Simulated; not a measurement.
# V_P in BP (F-43m), charge −1

Aim: the structure, spin and electronic states of V_P in BP (F-43m) with charge −1. The model is a cell of 64 host atoms with 1 P taken out.

Main program and level: unnamed code; plane-wave PAW DFT, r2SCAN; relaxation and single points of a defect supercell at fixed charge in a uniform background.

## 1. Set-up

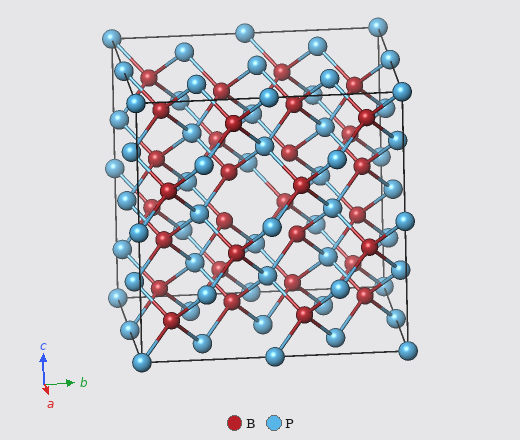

The starting structure, seen slightly off an axis (boron red, phosphorus blue). Bonds to atoms that aren't drawn are left out. Some periodic images of atoms are drawn too.

The cell holds 63 atoms: 32 B and 31 P. Its edges and angles: a = 9.073 Å, b = 9.073 Å, c = 9.073 Å, α = 90.0°, β = 90.0°, γ = 90.0°. It derives from BP (space group F-43m). Nearest the centre at fractional (0.375, 0.375, 0.625): B26 at 1.96 Å, B41 at 1.96 Å, B12 at 1.96 Å, B56 at 1.96 Å, P14 at 3.21 Å, P13 at 3.21 Å, P15 at 3.21 Å, P7 at 3.21 Å. The cell carries charge −1.

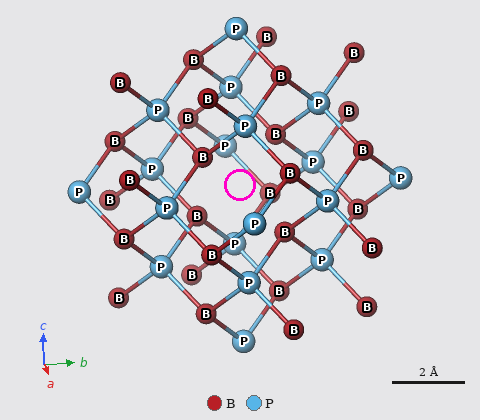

The atoms within 5 Å of the centre. A ring marks the centre wherever it is empty.

As a file:

```xyz
63
Lattice="9.0727 0.0000 0.0000 0.0000 0.0000 -9.0727 0.0000 9.0727 0.0000" Properties=species:S:1:pos:R:3 pbc="T T T"
B     0.0000    0.0000    0.0000
B     0.0000    2.2682   -2.2682
B     2.2682    2.2682    0.0000
B     2.2682    0.0000   -2.2682
P     1.1341    1.1341   -1.1341
P     1.1341    3.4023   -3.4023
P     3.4023    3.4023   -1.1341
P     3.4023    1.1341   -3.4023
B     0.0000    4.5364    0.0000
B     0.0000    6.8046   -2.2682
B     2.2682    6.8046    0.0000
B     2.2682    4.5364   -2.2682
P     1.1341    5.6705   -1.1341
P     1.1341    7.9386   -3.4023
P     3.4023    7.9386   -1.1341
B     0.0000    0.0000   -4.5364
B     0.0000    2.2682   -6.8046
B     2.2682    2.2682   -4.5364
B     2.2682    0.0000   -6.8046
P     1.1341    1.1341   -5.6705
P     1.1341    3.4023   -7.9386
P     3.4023    3.4023   -5.6705
P     3.4023    1.1341   -7.9386
B     0.0000    4.5364   -4.5364
B     0.0000    6.8046   -6.8046
B     2.2682    6.8046   -4.5364
B     2.2682    4.5364   -6.8046
P     1.1341    5.6705   -5.6705
P     1.1341    7.9386   -7.9386
P     3.4023    7.9386   -5.6705
P     3.4023    5.6705   -7.9386
B     4.5364    0.0000    0.0000
B     4.5364    2.2682   -2.2682
B     6.8046    2.2682    0.0000
B     6.8046    0.0000   -2.2682
P     5.6705    1.1341   -1.1341
P     5.6705    3.4023   -3.4023
P     7.9386    3.4023   -1.1341
P     7.9386    1.1341   -3.4023
B     4.5364    4.5364    0.0000
B     4.5364    6.8046   -2.2682
B     6.8046    6.8046    0.0000
B     6.8046    4.5364   -2.2682
P     5.6705    5.6705   -1.1341
P     5.6705    7.9386   -3.4023
P     7.9386    7.9386   -1.1341
P     7.9386    5.6705   -3.4023
B     4.5364    0.0000   -4.5364
B     4.5364    2.2682   -6.8046
B     6.8046    2.2682   -4.5364
B     6.8046    0.0000   -6.8046
P     5.6705    1.1341   -5.6705
P     5.6705    3.4023   -7.9386
P     7.9386    3.4023   -5.6705
P     7.9386    1.1341   -7.9386
B     4.5364    4.5364   -4.5364
B     4.5364    6.8046   -6.8046
B     6.8046    6.8046   -4.5364
B     6.8046    4.5364   -6.8046
P     5.6705    5.6705   -5.6705
P     5.6705    7.9386   -7.9386
P     7.9386    7.9386   -5.6705
P     7.9386    5.6705   -7.9386
```

The host's dielectric constants go in as inputs: 9.31 for the electrons alone, 9.42 with the ions, computed on the host (DFPT, PBEsol, on the r2SCAN cell), and a cell off the functional's own equilibrium shifts the ionic part.

The cell's shortest repeat is 9.1 Å.

## 2. Relaxation, r2SCAN

Each atom starts 0.05 Å or so off its site in a random direction: a symmetric start keeps its symmetry, and would miss off-centre moves and Jahn–Teller distortions. Forces are taken at one point at (¼, ¼, ¼). The cell holds 1 electron more than the neutral one, with a uniform background that keeps it neutral on the whole.

qm1.relax/input.yaml

```yaml
crystal:
  lattice:
    - [4.53637082, 0.0, 0.0]
    - [0.0, 0.0, -4.53637082]
    - [0.0, 4.53637082, 0.0]
  atoms:
    - { symbol: B, position: [0.0, 0.0, 0.0] }
    - { symbol: B, position: [0.0, 0.5, 0.5] }
    - { symbol: B, position: [0.5, 0.0, 0.5] }
    - { symbol: B, position: [0.5, 0.5, 0.0] }
    - { symbol: P, position: [0.25, 0.25, 0.25] }
    - { symbol: P, position: [0.25, 0.75, 0.75] }
    - { symbol: P, position: [0.75, 0.25, 0.75] }
    - { symbol: P, position: [0.75, 0.75, 0.25] }
  supercell: [2, 2, 2]
  defects: [{ vacancy: 15 }]
total_charge: -1
basis:
  ecutwfc: 500
  xc_grid: 2
hamiltonian:
  xc: r2scan
  pseudopotentials: { kind: paw, paw: { folder: soft_1 } }
kpoints:
  mp_grid: { grid: [1, 1, 1], shift: [0.25, 0.25, 0.25] }
scf:
  occupations: { method: fixed }
  max_iter: 60
output:
  forces: true
  charged_corrections: { epsilon: 9.31, static_epsilon: 9.42 }
relax:
  f_tol: 0.02
  max_steps: 80
  random_displacement: { amplitude: 0.05, seed: 8444 }
checkpoint:
  write: "../qm1.relax.run"
  compress: false
  write_wavefunctions: true
  write_every: 100000
```

The run is started by

```
$ dft run input.yaml --threads 4 --pin off --max-ram 7536MiB --backend cpu --events-out ev --progress --plain --runs-dir out
```

Numbers of over 12 decimals in the logs are rounded to 6 here.

What it wrote:

```text
[... repeated set-up lines and file paths are left out, and long positions are rounded to six places ...]
Engine: dft, aarch64-unknown-linux-gnu
Pseudopotentials: kind: paw
Pseudopotential: B, paw, valence charge 3, recommended cutoff 500 eV (meta_gga), soft_1/B.paw
Pseudopotential: P, paw, valence charge 5, recommended cutoff 500 eV (meta_gga), soft_1/P.paw
Functional definition: r2SCAN
  parameter k0 = 0.174
  parameter k1 = 0.065
  parameter a1 = 4.9479
  exchange = r2scan_x(k0 = k0, k1 = k1, a1 = a1)
  correlation = r2scan_c
Crystal: 63 atoms, lattice volume = 746.819 Å³
Basis set: ecut = 500 eV, 18949 PW (Γ), exchange–correlation on 144×144×144 points (8 copies of the dense FFT grid, shifted against one another)
Bands: 189, of which v1, the nominal top of the filled ones, is band 126 counted from 1 (125 counted from 0)
Symmetry: 1 space group operations
k-points: 1
Non-local potential: B, projectors of the file, l = 0: 2, l = 1: 2, l = 2: 1
Non-local potential: P, projectors of the file, l = 0: 2, l = 1: 2, l = 2: 1
PAW form: soft (Blöchl's): semilocal exchange-correlation on the pseudo side does not see the compensation charge
PAW frozen core: B, regenerated for the run's functional (the file was generated under x = pbe(κ = 0.804, μ = 0.219515), c = pbe(β = 0.066725))
PAW frozen core: P, regenerated for the run's functional (the file was generated under x = pbe(κ = 0.804, μ = 0.219515), c = pbe(β = 0.066725))
PAW one-centre angular grid: B, 302 points (default); XC on 223 of its mesh's 2233 points in the sphere
PAW one-centre angular grid: P, 302 points (default); XC on 160 Gauss nodes
Initial density: superposition of atomic densities (chi_scale 0.1, normalization cell, long waves kept (reshape's long-wave potential 0.02 eV rms))
Initial wavefunctions: pseudopotential atomic-orbital guess
Functional: x = r2scan, c = r2scan; τ floored in thin density (d = 2e-4 eV/Å³)
SCF iter   1: F=—  HF=-28568.300970 eV  |F-HF|=—  |Δ(HF+E_count)|=         —  Δρ=8.50e-2  dr2=5.91e1  dr2_τ=6.61e0  ethr=3.10e-3  ⟨swp⟩=5.0  Hψ=671  notcnv=0  defer=61
preconditioner: auto → Resta (q_TF=auto, 2.276 Å⁻¹)  ε∞=4.5  [insulator: Δε(μ)=0.341 eV  Ē_g=11.538 eV  n_scr=146 (ndim 8)  ℏωp=21.6 eV  f_vac=0.000  ε∞_Penn≈4.5]
SCF iter   2: F=—  HF=-28557.806820 eV  |F-HF|=—  |Δ(HF+E_count)|=    1.05e1  Δρ=4.48e-2  dr2=1.75e1  dr2_τ=3.87e-1  ethr=3.10e-3  ⟨swp⟩=3.0  Hψ=329  notcnv=0  defer=61
SCF iter   3: F=—  HF=-28558.456960 eV  |F-HF|=—  |Δ(HF+E_count)|=   6.50e-1  Δρ=2.49e-2  dr2=1.15e1  dr2_τ=3.81e-1  ethr=3.10e-3  ⟨swp⟩=4.0  Hψ=249  notcnv=0  defer=61
SCF iter   4: F=—  HF=-28556.917423 eV  |F-HF|=—  |Δ(HF+E_count)|=    1.54e0  Δρ=1.25e-2  dr2=3.02e0  dr2_τ=3.00e-2  ethr=3.10e-3  ⟨swp⟩=2.0  Hψ=200  notcnv=0  defer=61
SCF iter   5: F=—  HF=-28556.656547 eV  |F-HF|=—  |Δ(HF+E_count)|=   2.61e-1  Δρ=1.40e-2  dr2=4.46e0  dr2_τ=7.06e-2  ethr=1.20e-3  ⟨swp⟩=3.0  Hψ=214  notcnv=0  defer=61
SCF iter   6: F=—  HF=-28556.534334 eV  |F-HF|=—  |Δ(HF+E_count)|=   1.22e-1  Δρ=1.00e-2  dr2=2.31e0  dr2_τ=2.74e-2  ethr=1.20e-3  ⟨swp⟩=2.0  Hψ=199  notcnv=0  defer=61
SCF iter   7: F=—  HF=-28556.497381 eV  |F-HF|=—  |Δ(HF+E_count)|=   3.70e-2  Δρ=4.67e-3  dr2=4.10e-1  dr2_τ=5.74e-3  ethr=9.18e-4  ⟨swp⟩=2.0  Hψ=135  notcnv=0  defer=61
SCF iter   8: F=—  HF=-28556.475714 eV  |F-HF|=—  |Δ(HF+E_count)|=   2.17e-2  Δρ=2.57e-3  dr2=1.37e-1  dr2_τ=6.16e-4  ethr=1.63e-4  ⟨swp⟩=2.0  Hψ=140  notcnv=0  defer=61
SCF iter   9: F=—  HF=-28556.477977 eV  |F-HF|=—  |Δ(HF+E_count)|=   2.26e-3  Δρ=4.21e-3  dr2=3.75e-1  dr2_τ=3.77e-3  ethr=5.45e-5  ⟨swp⟩=3.0  Hψ=141  notcnv=0  defer=61  recentre
SCF iter  10: F=—  HF=-28556.486315 eV  |F-HF|=—  |Δ(HF+E_count)|=   8.34e-3  Δρ=3.20e-3  dr2=2.24e-1  dr2_τ=1.16e-3  ethr=5.45e-5  ⟨swp⟩=3.0  Hψ=144  notcnv=0  defer=61
SCF iter  11: F=—  HF=-28556.476590 eV  |F-HF|=—  |Δ(HF+E_count)|=   9.73e-3  Δρ=2.06e-3  dr2=9.35e-2  dr2_τ=4.78e-4  ethr=5.45e-5  ⟨swp⟩=2.0  Hψ=135  notcnv=0  defer=61
SCF iter  12: F=—  HF=-28556.472708 eV  |F-HF|=—  |Δ(HF+E_count)|=   3.88e-3  Δρ=9.93e-4  dr2=2.15e-2  dr2_τ=1.45e-4  ethr=3.71e-5  ⟨swp⟩=1.0  Hψ=134  notcnv=0  defer=61
SCF iter  13: F=—  HF=-28556.472255 eV  |F-HF|=—  |Δ(HF+E_count)|=   4.53e-4  Δρ=1.06e-3  dr2=2.50e-2  dr2_τ=2.70e-4  ethr=8.53e-6  ⟨swp⟩=3.0  Hψ=185  notcnv=0  defer=61
SCF iter  14: F=—  HF=-28556.471750 eV  |F-HF|=—  |Δ(HF+E_count)|=   5.05e-4  Δρ=5.17e-4  dr2=5.98e-3  dr2_τ=5.93e-6  ethr=8.53e-6  ⟨swp⟩=2.0  Hψ=135  notcnv=0  defer=61
SCF iter  15: F=—  HF=-28556.472057 eV  |F-HF|=—  |Δ(HF+E_count)|=   3.06e-4  Δρ=1.83e-4  dr2=7.42e-4  dr2_τ=1.80e-5  ethr=2.37e-6  ⟨swp⟩=2.0  Hψ=192  notcnv=0  defer=61
SCF iter  16: F=—  HF=-28556.472050 eV  |F-HF|=—  |Δ(HF+E_count)|=   7.05e-6  Δρ=8.65e-5  dr2=1.59e-4  dr2_τ=1.51e-7  ethr=2.94e-7  ⟨swp⟩=2.0  Hψ=138  notcnv=0  defer=61
SCF iter  17: F=—  HF=-28556.472046 eV  |F-HF|=—  |Δ(HF+E_count)|=   3.62e-6  Δρ=2.81e-5  dr2=1.72e-5  dr2_τ=4.21e-7  ethr=6.32e-8  ⟨swp⟩=2.0  Hψ=141  notcnv=0  defer=61
SCF iter  18: F=—  HF=-28556.472046 eV  |F-HF|=—  |Δ(HF+E_count)|=   4.96e-7  Δρ=2.31e-5  dr2=1.25e-5  dr2_τ=4.58e-8  ethr=3.97e-9  ⟨swp⟩=4.0  Hψ=459  notcnv=0
SCF iter  19: F=-28556.472045 eV  HF=-28556.472045 eV  |F-HF|=7.14e-8  |Δ(HF+E_count)|=   3.94e-7  Δρ=2.27e-6  dr2=1.03e-7  dr2_τ=2.37e-9  ethr=3.97e-9  ⟨swp⟩=4.0  Hψ=374  notcnv=0
SCF 1 converged in 19 iterations: F = -28556.472045 eV  dr2 = 1.03e-7
  greatest PAW one-centre occupation: 0.767 electrons in one spin orbital (limit 2), on the P atom at site 22 (counted from 0), in its partial waves of l = 0
relax step   1: F+E_penalty+E_count = -28556.47204524 eV  Δ(F+E_penalty+E_count) = +0.000e0 eV  max|allowed force component| = 1.786e0 eV/Å  Δτ_max = 0.0000 Å  (19 SCF iters, dr2 threshold 1.00e-5 eV, accepted)
[... the SCF cycles and remarks between the steps are left out from here to the last step ...]
relax step   2: F+E_penalty+E_count = -28558.11486589 eV  Δ(F+E_penalty+E_count) = -1.643e0 eV  max|allowed force component| = 1.068e0 eV/Å  Δτ_max = 0.1241 Å  (7 SCF iters, dr2 threshold 1.00e-4 eV, accepted)
relax step   3: F+E_penalty+E_count = -28558.57459424 eV  Δ(F+E_penalty+E_count) = -4.597e-1 eV  max|allowed force component| = 2.749e-1 eV/Å  Δτ_max = 0.1033 Å  (7 SCF iters, dr2 threshold 7.12e-5 eV, accepted)
relax step   4: F+E_penalty+E_count = -28558.50278741 eV  Δ(F+E_penalty+E_count) = +7.181e-2 eV  max|allowed force component| = 6.254e-1 eV/Å  Δτ_max = 0.0598 Å  (8 SCF iters, dr2 threshold 5.01e-6 eV, rejected (line search))
relax step   5: F+E_penalty+E_count = -28558.59204136 eV  Δ(F+E_penalty+E_count) = -1.745e-2 eV  max|allowed force component| = 3.556e-2 eV/Å  Δτ_max = 0.0215 Å  (9 SCF iters, accepted)
relax step   6: F+E_penalty+E_count = -28558.59257483 eV  Δ(F+E_penalty+E_count) = -5.335e-4 eV  max|allowed force component| = 2.105e-2 eV/Å  Δτ_max = 0.0061 Å  (8 SCF iters, accepted)
SCF iter   1: F=—  HF=-28558.592751 eV  |F-HF|=—  |Δ(HF+E_count)|=         —  Δρ=5.03e-4  dr2=5.66e-3  dr2_τ=2.51e-4  ethr=1.76e-5  ⟨swp⟩=5.0  Hψ=248  notcnv=0  defer=61
SCF iter   2: F=—  HF=-28558.592536 eV  |F-HF|=—  |Δ(HF+E_count)|=   2.15e-4  Δρ=3.60e-4  dr2=3.29e-3  dr2_τ=1.44e-4  ethr=2.25e-6  ⟨swp⟩=2.0  Hψ=275  notcnv=0  defer=61
SCF iter   3: F=—  HF=-28558.592304 eV  |F-HF|=—  |Δ(HF+E_count)|=   2.32e-4  Δρ=1.15e-4  dr2=9.36e-5  dr2_τ=7.87e-7  ethr=1.30e-6  ⟨swp⟩=2.0  Hψ=136  notcnv=0  defer=56
SCF iter   4: F=—  HF=-28558.592814 eV  |F-HF|=—  |Δ(HF+E_count)|=   5.10e-4  Δρ=3.32e-5  dr2=4.50e-5  dr2_τ=6.35e-7  ethr=3.72e-8  ⟨swp⟩=3.0  Hψ=243  notcnv=0  defer=55
SCF iter   5: F=—  HF=-28558.592810 eV  |F-HF|=—  |Δ(HF+E_count)|=   3.60e-6  Δρ=1.24e-5  dr2=3.44e-6  dr2_τ=3.07e-8  ethr=1.79e-8  ⟨swp⟩=2.0  Hψ=150  notcnv=0  defer=55
SCF iter   6: F=—  HF=-28558.592810 eV  |F-HF|=—  |Δ(HF+E_count)|=   1.51e-7  Δρ=5.12e-6  dr2=6.09e-7  dr2_τ=1.62e-8  ethr=1.36e-9  ⟨swp⟩=4.0  Hψ=311  notcnv=0  defer=55
SCF iter   7: F=—  HF=-28558.592810 eV  |F-HF|=—  |Δ(HF+E_count)|=   3.72e-9  Δρ=3.69e-6  dr2=3.53e-7  dr2_τ=8.23e-9  ethr=2.42e-10  ⟨swp⟩=2.0  Hψ=216  notcnv=0  defer=55
SCF iter   8: F=-28558.592810 eV  HF=-28558.592810 eV  |F-HF|=8.28e-9  |Δ(HF+E_count)|=   2.49e-8  Δρ=9.29e-7  dr2=1.61e-8  dr2_τ=4.63e-10  ethr=3.97e-11  ⟨swp⟩=3.0  Hψ=536  notcnv=0
SCF 7 converged in 8 iterations: F = -28558.592810 eV  dr2 = 1.61e-8
relax step   7: F+E_penalty+E_count = -28558.59280974 eV  Δ(F+E_penalty+E_count) = -2.349e-4 eV  max|allowed force component| = 5.283e-3 eV/Å  Δτ_max = 0.0070 Å  (8 SCF iters, accepted)
NSCF: frozen V_eff on 1 k-points
the band table was solved once a step of the walk had ended and its energy, with any forces and stress, was formed, with the checks that follow a solve (1114 applications of the Hamiltonian). They found nothing against the state; [...]
iter 1 solved again at ethr=6.27e-12 eV; its pass at ethr=3.10e-3 eV (dr2=1.58e-8 eV) is discarded
SCF iter   1: F=—  HF=-28558.592810 eV  |F-HF|=—  |Δ(HF+E_count)|=         —  Δρ=9.27e-7  dr2=1.60e-8  dr2_τ=4.67e-10  ethr=6.27e-12  ⟨swp⟩=1.0  Hψ=527  notcnv=0
SCF iter   2: F=-28558.592810 eV  HF=-28558.592810 eV  |F-HF|=2.33e-9  |Δ(HF+E_count)|=  5.06e-10  Δρ=7.77e-7  dr2=8.09e-9  dr2_τ=1.69e-10  ethr=6.27e-12  ⟨swp⟩=4.0  Hψ=399  notcnv=0
SCF 8 converged in 2 iterations: F = -28558.592810 eV  dr2 = 8.09e-9
NSCF: frozen V_eff on 1 k-points
the band table was solved once a step of the walk had ended and its energy, with any forces and stress, was formed, with the checks that follow a solve (684 applications of the Hamiltonian). They found nothing against the state; [...]
SCF converged after 2 iterations
Free energy (F): -28558.592810 eV
Harris-Foulkes:  -28558.592810 eV  (|F-HF|=2.33e-9)
Internal energy: -28558.592810 eV  (E = F + TS)
E sigma→0 (E₀):  -28558.592810 eV
Fermi energy:    10.244634 eV
--- Per-component energies (eV) ---
  E_band       = 532.166424
  E_kinetic    = 3796.833716
  E_local      = -2136.123676  (includes V_loc(G=0)·N_el)
  E_nonlocal   = 1216.390887
  E_hartree    = 623.796045
  E_xc         = -3184.040099
  E_vxc        = -3428.461635  (∫ρ·V_xc dr)
  E_paw        = -20094.446900  (= ΣΔE_a)
  E_vpaw       = -320.070706  (= ΣTr[D̂ρ^β])
  E_aug_tail   = 0.000009  (compensation charges beyond the density's cutoff)
  E_vtau       = 156.005979  (kinetic-family band-sum trace: ∫τ·v_τ [+ j·A + Jᵃ·Aᵃ] dr)
  E_ewald      = -8777.596532
  E_core_change = -3.406261  (= ΣΔE_core)
  E_smearing   = -0.000000  (= −TS)
  E_closure    = 0.000000  (closes the sum)
  E_deformation_potential = -15.920753  (in the stress; not in F)
  Σ components = -28558.592810   (vs F -28558.592810, Δ=0.00e0)
--- Forces (eV/Å), atoms counted from 1 ---
  atom   1  B      0.00038236     0.00075522     0.00145731
  atom   2  B     -0.00200385    -0.00148031     0.00067644
  [... 4 atoms left out ...]
  atom   7  P     -0.00026745    -0.00281212     0.00329535
  [... 4 atoms left out ...]
  atom  12  B     -0.00087909     0.00008815    -0.00449487
  atom  13  P     -0.00127899    -0.00027488     0.00127009
  atom  14  P     -0.00158976     0.00182279     0.00095216
  atom  15  P     -0.00040447     0.00105554     0.00131861
  [... 10 atoms left out ...]
  atom  26  B      0.00172298    -0.00466457    -0.00185928
  [... 1 atom left out ...]
  atom  28  P     -0.00125798     0.00208105    -0.00093109
  [... 12 atoms left out ...]
  atom  41  B      0.00353487     0.00354873    -0.00089213
  [... 2 atoms left out ...]
  atom  44  P      0.00088065    -0.00105986     0.00085766
  [... 11 atoms left out ...]
  atom  56  B     -0.00530739     0.00248278     0.00104375
  [... 7 atoms left out ...]
  max |Σ_I F_I| component: 3.05e-3 eV/Å
--- Charged-cell corrections in eV (Makov–Payne, q = -1.000 e, ε = 9.420) ---
  F (periodic)     = -28558.592810  (uncorrected; the corrections below are reported, never added to it)
  E_corr1          = +0.239022  (monopole, q²α_M/2εL)
  F Makov-Payne    = -28558.353788  (F + E_corr1; no measured alignment; for a localised charge, not one spread in a band: unchecked)
  no potential alignment in this run, which stands beside a crystal: run the host's input off dft write-host-input, and read the two finished runs by dft place-levels (neither reads a slab, a wire or a sheet, whose cell leaves a vacuum)
--- Band table (eV) ---
  k-point 0: bands = ["-7.0552", "-6.3259", "-6.3237", "-6.1855", [... 181 left out ...] "15.0513", "15.0628", "15.2950", "15.3165"]
--- Relaxed structure (7 steps of the walk, 6 accepted, 0 SCFs on fresh bases) ---
  F+E_penalty+E_count = -28558.59280974 eV   max|allowed force component| = 5.283e-3 eV/Å
  atoms:
    - { symbol: B, position: [-0.000578, -9.60449396901278e-5, -0.000193] }
    - { symbol: B, position: [-0.000663, 0.250563, 0.250156] }
    [... 4 atoms left out ...]
    - { symbol: P, position: [0.370767, 0.125269, 0.377933] }
    [... 4 atoms left out ...]
    - { symbol: B, position: [0.242770, 0.236598, 0.493589] }
    - { symbol: P, position: [0.127115, 0.125264, 0.621588] }
    - { symbol: P, position: [0.128733, 0.373573, 0.872200] }
    - { symbol: P, position: [0.371867, 0.126203, 0.871579] }
    [... 10 atoms left out ...]
    - { symbol: B, position: [0.244987, 0.511568, 0.760828] }
    [... 1 atom left out ...]
    - { symbol: P, position: [0.127680, 0.622430, 0.624185] }
    [... 12 atoms left out ...]
    - { symbol: B, position: [0.501936, 0.242947, 0.752767] }
    [... 2 atoms left out ...]
    - { symbol: P, position: [0.620749, 0.126205, 0.622694] }
    [... 11 atoms left out ...]
    - { symbol: B, position: [0.510041, 0.511623, 0.495770] }
    [... 7 atoms left out ...]
```

Run time: 1.7 min. Hardware: 4 threads of Arm Neoverse V1, shared host; peak memory 1.5 GiB.

(Continued in part 2 of 2.)

[Logs are printed without paths, hosts, clocks, repeated set-up lines and the standing remarks that a program may print on its own settings, such as how far it seeks lower states.]

[Hosts, paths, dates, database ids (printed as entryN), source tags and the programs' standing remarks are cut or masked in the printed files.]

[A defect's name tells the site on which it was built; relaxed atoms can leave that site.]

[For some hosts the program warned that the k-mesh of the response run may be too coarse for force constants and the static dielectric constant; such warnings are not shown here.]
